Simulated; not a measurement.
# CH8BNSi: one molecule under many settings

Aim: run CH8BNSi under a spread of inputs, and see what each costs and gives.

Program: an electronic-structure code, Gaussian basis. Level of theory: the settings change from run to run. These are calculated values, not measurements.

### 1 The relaxed structure

The structure was relaxed beforehand with PBE0-D4 in a triple-zeta def2 set.

SMILES `C[SiH2]BN`, 12 atoms, charge 0, spin multiplicity 1.

Atoms are counted from 1 here; the program's logs count them from 0.

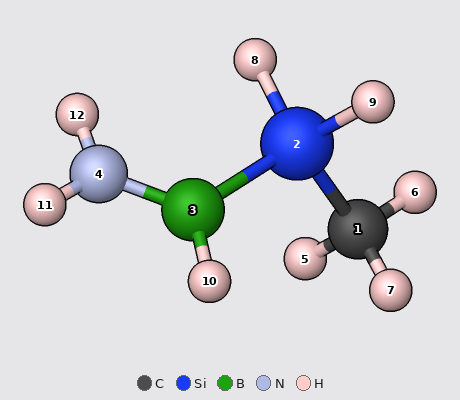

The structure; carbon dark grey, silicon blue, boron green, nitrogen light blue, hydrogen pink; atoms are numbered from 1 in the order of the file.

### 2 BHLYP/def2-SVP

This run has multiplicity 3, atoms shaken by 0.08 Å, D3(BJ) with three-body dispersion.

File in.yaml:

```yaml
crystal:
  periodic: [false, false, false]
  atoms:
    - {symbol: C, position_ang: [-1.562053, 1.342902, -0.203081]}
    - {symbol: Si, position_ang: [-0.109130, 0.447144, 0.863447]}
    - {symbol: B, position_ang: [1.227528, -0.564042, -0.490801]}
    - {symbol: N, position_ang: [1.361030, -1.860532, -0.635397]}
    - {symbol: H, position_ang: [-1.957799, 0.819326, -0.687867]}
    - {symbol: H, position_ang: [-2.111626, 1.774297, 0.623123]}
    - {symbol: H, position_ang: [-0.967013, 2.435463, -0.555747]}
    - {symbol: H, position_ang: [-1.015162, -0.738568, 1.581834]}
    - {symbol: H, position_ang: [0.559704, 0.906271, 1.981788]}
    - {symbol: H, position_ang: [2.011775, 0.151147, -1.011960]}
    - {symbol: H, position_ang: [2.038451, -2.404067, -1.313528]}
    - {symbol: H, position_ang: [0.743773, -2.555477, -0.024109]}
basis:
  gaussian: {orbitals: def2-SVP}
magnetization: {spin_polarized: true, initial_magnetization: 2}
hamiltonian: {xc: {name: BHLYP}, dispersion: d3bjatm}
output: {forces: true}
```

Run with:

```
$ dft run in.yaml --threads 2 --pin off --events-out ev --progress --plain --max-ram 4352MiB
```

The program printed (excerpt; [...] marks lines left out):

```text
Functional definition: BHLYP
  name "BHLYP"
  cite "Becke, J. Chem. Phys. 98, 1372 (1993) doi:10.1063/1.464304"
  cite "Becke, Phys. Rev. A 38, 3098 (1988) doi:10.1103/PhysRevA.38.3098"
  cite "Lee, Yang & Parr, Phys. Rev. B 37, 785 (1988) doi:10.1103/PhysRevB.37.785"
[...]
1012 factors; integrals over basis functions are off by at most 1.1e-3 eV
[...]
mean field -11195.73467351 eV, -411.4356605101 hartree, gradient 2.7e-5 eV, S^2 2.006231; 2 other end points of the search recorded, 0 dependent functions left out
[...]
reference -11195.73485862 eV, -411.4356673127 hartree; 21, 19 occupied and 79, 81 virtual orbitals, 1012 factors
Total energy: -11196.03659180 eV, -411.4467558025 hartree
Atom 0 at    -1.562053     1.342902    -0.203081 Å, force    15.411461    18.573266    15.356297 eV/Å
Atom 1 at    -0.109130     0.447144     0.863447 Å, force    -3.307438    -3.154352    -2.155839 eV/Å
Atom 2 at     1.227528    -0.564042    -0.490801 Å, force    -0.476695     4.653571    -0.003950 eV/Å
Atom 3 at     1.361030    -1.860532    -0.635397 Å, force    -0.079434   -10.228801     0.042735 eV/Å
Atom 4 at    -1.957799     0.819326    -0.687867 Å, force   -10.825523   -14.304884   -14.267893 eV/Å
Atom 5 at    -2.111626     1.774297     0.623123 Å, force    -0.867192    -0.244582     0.259311 eV/Å
Atom 6 at    -0.967013     2.435463    -0.555747 Å, force    -2.145113    -3.677563    -0.083220 eV/Å
Atom 7 at    -1.015162    -0.738568     1.581834 Å, force     1.372116     0.999062    -1.041924 eV/Å
Atom 8 at     0.559704     0.906271     1.981788 Å, force     0.947603     1.855782     1.471366 eV/Å
Atom 9 at     2.011775     0.151147    -1.011960 Å, force     0.074243     1.497594     0.392291 eV/Å
Atom 10 at     2.038451    -2.404067    -1.313528 Å, force    -2.243454     1.967518     2.166187 eV/Å
Atom 11 at     0.743773    -2.555477    -0.024109 Å, force     2.139425     2.063389    -2.135362 eV/Å
Dipole moment:    -0.068783    -0.067748     0.076479 e Å
```

It took 4.9 s on 2 threads of Arm Neoverse V2, shared host.

Largest force 28.606 eV/Å, dipole 0.59 D, ⟨S²⟩ 2.006.

### 3 r2SCAN/def2-mTZVP

Options: atoms shaken by 0.03 Å, D3(BJ) with three-body dispersion, high accuracy.

File in.yaml:

```yaml
crystal:
  periodic: [false, false, false]
  atoms:
    - {symbol: C, position_ang: [-1.398203, 1.402176, -0.087007]}
    - {symbol: Si, position_ang: [-0.212367, 0.275984, 0.811064]}
    - {symbol: B, position_ang: [1.177148, -0.482130, -0.440139]}
    - {symbol: N, position_ang: [1.357260, -1.875757, -0.600538]}
    - {symbol: H, position_ang: [-2.000031, 0.900568, -0.799297]}
    - {symbol: H, position_ang: [-2.169937, 1.825167, 0.642966]}
    - {symbol: H, position_ang: [-0.891156, 2.280191, -0.506641]}
    - {symbol: H, position_ang: [-1.027896, -0.879202, 1.504428]}
    - {symbol: H, position_ang: [0.433878, 0.977643, 1.953279]}
    - {symbol: H, position_ang: [1.881477, 0.239699, -1.095605]}
    - {symbol: H, position_ang: [2.046338, -2.282327, -1.184128]}
    - {symbol: H, position_ang: [0.766070, -2.469711, -0.056362]}
basis:
  gaussian: {orbitals: def2-mTZVP}
hamiltonian: {xc: {name: r2SCAN}, dispersion: d3bjatm}
accuracy: high
```

The command is unchanged.

The program printed:

```text
Functional definition: r2SCAN
  name "r2SCAN"
  cite "Furness, Kaplan, Ning, Perdew & Sun, J. Phys. Chem. Lett. 11, 8208 (2020) doi:10.1021/acs.jpclett.0c02405"
  cite "Furness, Kaplan, Ning, Perdew & Sun, J. Phys. Chem. Lett. 11, 9248 (2020) doi:10.1021/acs.jpclett.0c03077"
  parent r2scan
  parameter k0 = 0.174
  parameter k1 = 0.065
  parameter a1 = 4.9479
  exchange = r2scan_x(k0 = k0, k1 = k1, a1 = a1)
  correlation = r2scan_c
2200 factors; integrals over basis functions are off by at most 1.6e-8 eV
mean field evaluation 1: about -11197.3971 eV, gradient 7.9e1 eV
mean field evaluation 2: about -11178.4945 eV, gradient 1.1e2 eV
mean field evaluation 4: about -11210.0669 eV, gradient 8.5e0 eV
mean field evaluation 8: about -11210.2426 eV, gradient 5.2e-1 eV
mean field evaluation 16: about -11210.2434 eV, gradient 3.6e-5 eV
mean field -11210.24336760 eV, -411.9688451834 hartree, gradient 3.2e-8 eV, S^2 0.000000; 0 other end points of the search recorded, 0 dependent functions left out
reference -11210.24336868 eV, -411.9688452232 hartree; 20, 20 occupied and 83, 83 virtual orbitals, 2200 factors
Total energy: -11210.30602407 eV, -411.9711477661 hartree
```

Wall time 9 s (2 threads of Arm Neoverse V2, shared host); peak memory 0.35 GiB.

### 4 B97M-V/STO-3G

This run has multiplicity 3, finite nuclei, a point charge of 1.00 e beside it.

File in.yaml:

```yaml
crystal:
  periodic: [false, false, false]
  atoms:
    - {symbol: C, position_ang: [-1.416776, 1.428466, -0.066943]}
    - {symbol: Si, position_ang: [-0.222312, 0.267194, 0.807906]}
    - {symbol: B, position_ang: [1.172632, -0.488335, -0.438518]}
    - {symbol: N, position_ang: [1.352641, -1.857748, -0.563642]}
    - {symbol: H, position_ang: [-1.961394, 0.904613, -0.855901]}
    - {symbol: H, position_ang: [-2.146351, 1.843565, 0.631523]}
    - {symbol: H, position_ang: [-0.875405, 2.258649, -0.526723]}
    - {symbol: H, position_ang: [-1.001529, -0.837062, 1.454723]}
    - {symbol: H, position_ang: [0.442816, 1.015135, 1.918410]}
    - {symbol: H, position_ang: [1.878917, 0.218570, -1.105501]}
    - {symbol: H, position_ang: [2.041129, -2.272918, -1.170515]}
    - {symbol: H, position_ang: [0.812634, -2.535230, -0.050619]}
basis:
  gaussian: {orbitals: STO-3G, nuclear_model: gaussian, point_charges: [{charge: 1.00, position_ang: [6.827, 0.557, -0.154]}]}
magnetization: {spin_polarized: true, initial_magnetization: 2}
hamiltonian: {xc: {name: B97M-V}}
output: {forces: true}
```

Launched as before.

The program printed (excerpt; [...] marks lines left out):

```text
Functional definition: B97M-V
  name "B97M-V"
  cite "Mardirossian & Head-Gordon, J. Chem. Phys. 142, 074111 (2015) doi:10.1063/1.4907719"
  cite "Becke, J. Chem. Phys. 107, 8554 (1997) doi:10.1063/1.475007"
  cite "Vydrov & Van Voorhis, J. Chem. Phys. 133, 244103 (2010) doi:10.1063/1.3521275"
  # Of w^i u^j: cxij and so on, Table III.
[...]
  gx(w, u) = cx00 + cx01*u + cx02*u^2 + (cx10 + cx11*u)*w
  gss(w, u) = css00 + css02*u^2 + css10*w + (css32*w^3 + css42*w^4)*u^2
  gos(w, u) = cos00 + cos01*u + cos03*u^3 + cos10*w + cos32*w^3*u^2
[...]
      + integral(e_c_pw_mod_opposite_spin*gos(b97_w_opposite, b97_u_opposite)) + vv10(b, c)
412 factors; integrals over basis functions are off by at most 3.8e-5 eV
[...]
mean field -11073.34636810 eV, -406.9379732438 hartree, gradient 5.2e-5 eV, S^2 2.003525; 1 other end points of the search recorded, 0 dependent functions left out
[...]
Atom 2 at     1.172632    -0.488335    -0.438518 Å, force    -0.497963     6.125838     0.016589 eV/Å
Atom 3 at     1.352641    -1.857748    -0.563642 Å, force     0.055674    -4.276713    -0.036375 eV/Å
Atom 4 at    -1.961394     0.904613    -0.855901 Å, force    -0.015330     0.079444     0.025383 eV/Å
Atom 5 at    -2.146351     1.843565     0.631523 Å, force    -0.015265    -0.030419     0.186681 eV/Å
Atom 6 at    -0.875405     2.258649    -0.526723 Å, force    -0.111808     0.014188    -0.011622 eV/Å
Atom 7 at    -1.001529    -0.837062     1.454723 Å, force     0.714884     0.521313    -0.621633 eV/Å
Atom 8 at     0.442816     1.015135     1.918410 Å, force    -0.574431    -0.224003    -0.548202 eV/Å
Atom 9 at     1.878917     0.218570    -1.105501 Å, force    -1.180720     0.194552     0.312878 eV/Å
Atom 10 at     2.041129    -2.272918    -1.170515 Å, force     1.572849    -0.745268    -0.173781 eV/Å
Atom 11 at     0.812634    -2.535230    -0.050619 Å, force    -1.216279    -1.389513     0.034842 eV/Å
Dipole moment:    -0.233698    -0.412101     0.020471 e Å
```

Wall time 12 s (2 threads of Arm Neoverse V2, shared host); peak memory 0.27 GiB.

Largest force 6.146 eV/Å, dipole 2.28 D, ⟨S²⟩ 2.004.

### 5 wB97M-V/def2-SVP

Set apart from the defaults: multiplicity 3.

in.yaml, as its differences from that of step 4:

```diff
@@ -16,5 +16,4 @@
 basis:
-  gaussian: {orbitals: STO-3G, nuclear_model: gaussian, point_charges: [{charge: 1.00, position_ang: [6.827, 0.557, -0.154]}]}
+  gaussian: {orbitals: def2-SVP}
 magnetization: {spin_polarized: true, initial_magnetization: 2}
-hamiltonian: {xc: {name: B97M-V}}
-output: {forces: true}
+hamiltonian: {xc: {name: wB97M-V}}
```

Same command.

The program printed (excerpt; [...] marks lines left out):

```text
Functional definition: wB97M-V
  name "wB97M-V"
  cite "Mardirossian & Head-Gordon, J. Chem. Phys. 144, 214110 (2016) doi:10.1063/1.4952647"
  cite "Becke, J. Chem. Phys. 107, 8554 (1997) doi:10.1063/1.475007"
  cite "Vydrov & Van Voorhis, J. Chem. Phys. 133, 244103 (2010) doi:10.1063/1.3521275"
  # Of w^i u^j: cxij and so on, Table III.
[...]
  gx(w, u) = 1 - cx + cx01*u + cx10*w
  gss(w, u) = css00 + css04*u^4 + css10*w + css20*w^2 + css43*w^4*u^3
  gos(w, u) = cos00 + cos10*w + (cos20 + cos21*u)*w^2 + (cos60 + cos61*u)*w^6
[...]
      + integral(e_c_pw_mod_opposite_spin*gos(b97_w_opposite, b97_u_opposite)) + vv10(b, c)
1012 factors; integrals over basis functions are off by at most 1.2e-3 eV
338 factors; integrals over basis functions are off by at most 1.1e-5 eV
[...]
mean field -11199.46701796 eV, -411.5728216387 hartree, gradient 2.8e-5 eV, S^2 2.002500; 2 other end points of the search recorded, 0 dependent functions left out
reference -11199.46706324 eV, -411.5728233028 hartree; 21, 19 occupied and 79, 81 virtual orbitals, 1012 factors
Total energy: -11199.46706324 eV, -411.5728233028 hartree
```

Wall time 21 s (2 threads of Arm Neoverse V2, shared host); peak memory 0.44 GiB.

⟨S²⟩ 2.003.

### 6 r2SCAN50/def2-TZVPD

in.yaml, as its differences from that of step 5:

```diff
@@ -16,4 +16,3 @@
 basis:
-  gaussian: {orbitals: def2-SVP}
-magnetization: {spin_polarized: true, initial_magnetization: 2}
-hamiltonian: {xc: {name: wB97M-V}}
+  gaussian: {orbitals: def2-TZVPD}
+hamiltonian: {xc: {name: r2SCAN50}}
```

The command is unchanged.

The program printed (excerpt; [...] marks lines left out):

```text
Functional definition: r2SCAN50
  name "r2SCAN50"
  cite "Bursch, Neugebauer, Ehlert & Grimme, J. Chem. Phys. 156, 134105 (2022) doi:10.1063/5.0086040"
  cite "Furness, Kaplan, Ning, Perdew & Sun, J. Phys. Chem. Lett. 11, 8208 (2020) doi:10.1021/acs.jpclett.0c02405"
  cite "Furness, Kaplan, Ning, Perdew & Sun, J. Phys. Chem. Lett. 11, 9248 (2020) doi:10.1021/acs.jpclett.0c03077"
  parent r2scan
[...]
1350 factors; their error is unknown
[...]
mean field -11210.49040210 eV, -411.9779235337 hartree, gradient 1.7e-5 eV, S^2 0.000000; 0 other end points of the search recorded, 0 dependent functions left out
reference -11210.49041237 eV, -411.9779239112 hartree; 20, 20 occupied and 206, 206 virtual orbitals, 1350 factors
Total energy: -11210.49041237 eV, -411.9779239112 hartree
```

Wall time 8 s (2 threads of Arm Neoverse V2, shared host); peak memory 0.42 GiB.

(Continued in part 2 of 2.)
